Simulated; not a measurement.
# Si₂P (doublet): geometry optimisation

Where does this start of Si₂P (doublet) end when it is relaxed?

The runs use an electronic-structure code, Gaussian basis; UKS PBE0/def2-TZVP.

### 1 The starting structure

3 atoms, charge 0, spin multiplicity 2.

Atoms are counted from 1 here; the program's logs count them from 0.

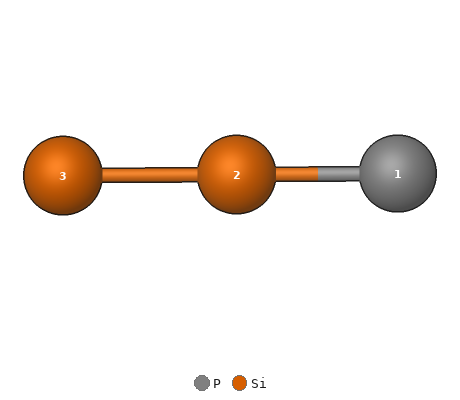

The starting geometry (phosphorus grey, silicon orange); atoms are numbered from 1 in the order of the file.

Coordinates:

| atom | x (Å) | y (Å) | z (Å) |
| --- | --- | --- | --- |
| P1 | 0.0000 | 0.0000 | -2.1032 |
| Si2 | 0.0000 | 0.0000 | -0.0527 |
| Si3 | 0.0000 | 0.0000 | 2.1560 |

The start was built by rule and, where that kept it together, relaxed with GFN2-xTB. Sticks and bond lists go by distance. 

### 2 Relaxation

Input file in.yaml:

```yaml
crystal:
  periodic: [false, false, false]
  atoms:
    - {symbol: P, position_ang: [0.000000, 0.000000, -2.103234]}
    - {symbol: Si, position_ang: [0.000000, 0.000000, -0.052722]}
    - {symbol: Si, position_ang: [0.000000, 0.000000, 2.155956]}
basis:
  gaussian: {orbitals: def2-TZVP}
magnetization: {spin_polarized: true, initial_magnetization: 1}
hamiltonian: {xc: pbe0}
relax: {f_tol: 0.004, max_steps: 80}
```

Started as:

```sh
> dft run in.yaml --threads 1 --pin off --events-out ev --progress --plain --max-ram 2176MiB
```

Output, cut to the lines that bear on the results:

```text
Functional definition: PBE0
  name "PBE0"
  cite "Adamo & Barone, J. Chem. Phys. 110, 6158 (1999) doi:10.1063/1.478522"
  cite "Perdew, Burke & Ernzerhof, Phys. Rev. Lett. 77, 3865 (1996) doi:10.1103/PhysRevLett.77.3865"
  parent pbe
[...]
818 factors; their error is unknown
[...]
mean field -25030.81894328 eV, -919.8656296670 hartree, gradient 1.5e-5 eV, S^2 1.129550; 10 other end points of the search recorded, 0 dependent functions left out
[...]
reference -25030.81896666 eV, -919.8656305261 hartree; 22, 21 occupied and 89, 90 virtual orbitals, 818 factors
relax step   1: F+E_penalty+E_count = -25030.81894328 eV  Δ(F+E_penalty+E_count) = +0.000e0 eV  max|allowed force component| = 1.203e0 eV/Å  Δτ_max = 0.0000 Å  (333 SCF iters, accepted)
[...]
relax step   3: F+E_penalty+E_count = -25030.84560889 eV  Δ(F+E_penalty+E_count) = -2.118e-3 eV  max|allowed force component| = 4.290e-2 eV/Å  Δτ_max = 0.0156 Å  (136 SCF iters, accepted)
[...]
relax step   4: F+E_penalty+E_count = -25030.84570912 eV  Δ(F+E_penalty+E_count) = -1.002e-4 eV  max|allowed force component| = 3.564e-3 eV/Å  Δτ_max = 0.0028 Å  (120 SCF iters, accepted)
818 factors; their error is unknown
[...]
mean field -25030.84570912 eV, -919.8666132935 hartree, gradient 1.7e-5 eV, S^2 1.031222; 12 other end points of the search recorded, 0 dependent functions left out
[...]
reference -25030.84573246 eV, -919.8666141512 hartree; 22, 21 occupied and 89, 90 virtual orbitals, 818 factors
Total energy: -25030.84573246 eV, -919.8666141512 hartree
Atom 0 at    -0.000000    -0.000000    -2.090572 Å, force    -0.000000    -0.000000    -0.003172 eV/Å
Atom 1 at     0.000000     0.000000    -0.082792 Å, force     0.000000     0.000000     0.003564 eV/Å
Atom 2 at    -0.000000    -0.000000     2.173364 Å, force    -0.000000    -0.000000    -0.000391 eV/Å
Dipole moment:    -0.000000     0.000000     0.403691 e Å
```

It took 67 s on 1 thread of Intel Xeon Platinum 8375C at 2.90GHz, shared host; peak memory 0.29 GiB.

The steps of the relaxation:

| step | energy from step 1 (eV) | largest force component (eV/Å) |
| --- | --- | --- |
| 1 | 0.0000 | 1.2031 |
| 2 | -0.0245 | 0.2245 |
| 3 | -0.0267 | 0.0429 |
| 4 | -0.0268 | 0.0036 |

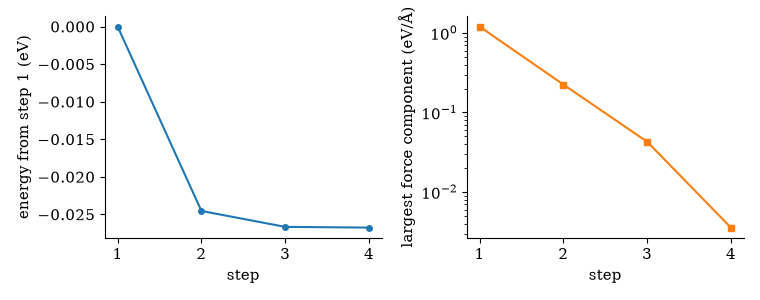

Energy and force, step by step.

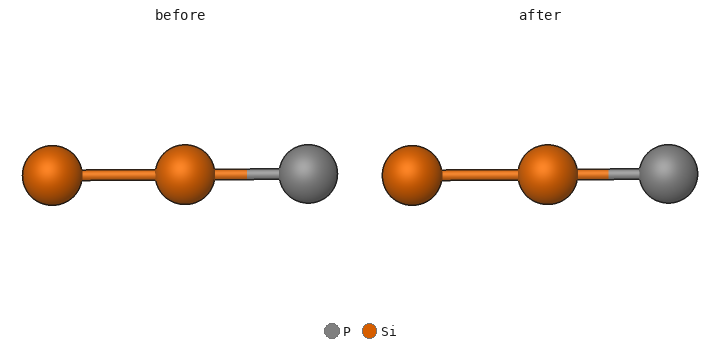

The geometry before (left) and after (right).

Close pairs (by a distance rule), those that changed most:

| bond | before (Å) | after (Å) | change (Å) |
| --- | --- | --- | --- |
| Si2–Si3 | 2.209 | 2.256 | +0.047 |
| P1–Si2 | 2.051 | 2.008 | -0.043 |

Mulliken charges at the end point, from the report:

| atom | value (e) |
| --- | --- |
| P1 | -0.15 |
| Si2 | 0.09 |
| Si3 | 0.06 |

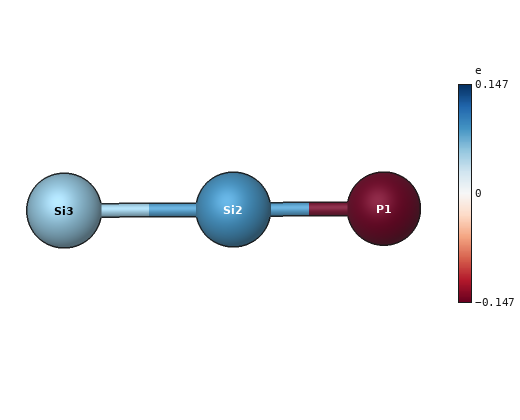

Mulliken charges at the end point, from the report, as colours on the atoms.

At the end: Bond lengths: P1–Si2 2.008 Å, Si2–Si3 2.256 Å. Angles: P1–Si2–Si3 180.0°.

### 3 Summary of results

| quantity | value |
| --- | --- |
| steps | 4 |
| energy gained | 0.027 eV |
| shift from the start (rms) | 0.021 Å |
| total energy | -25030.8457 eV |
| dipole moment | 1.94 D |
| ⟨S²⟩ | 1.031 |

In words: The bonds of the start are those of the end. Si2–Si3 went from 2.209 to 2.256 Å. The determinant is spin-contaminated (excess 0.28). No vibrations were run, so this is a stationary point, not a proven minimum, and this spin need not be the ground state's.
